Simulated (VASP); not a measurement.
# Infrared spectrum of AgI from first principles

AgI, cubic, space group F4̄3m (No. 216), with a = 6.350 Å. The modes were computed with LDA in VASP (12 × 12 × 12 k-points), at the computed lattice constants. Each line is drawn with a width of 4 cm⁻¹, chosen for the plot; the lines are those of transverse modes, and the longitudinal ones of polar modes lie higher.

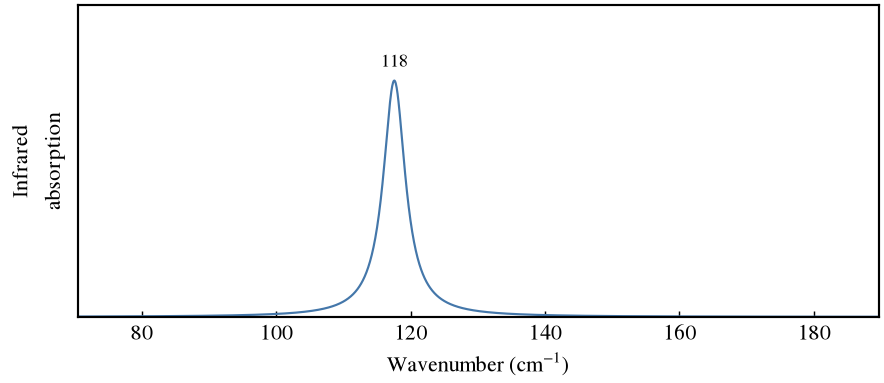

With two atoms in the primitive cell there are 3 optical modes. The two transverse ones lie at 117.6 cm⁻¹; the longitudinal one is lifted by its electric field.

Measured cost: 16 min on 4 MPI ranks of AMD EPYC 7R43 (Zen 3), shared host (VASP, DFPT phonons and dielectric response, LDA, AgI, 2 atoms, k-mesh 12×12×12, cutoff 500 eV).
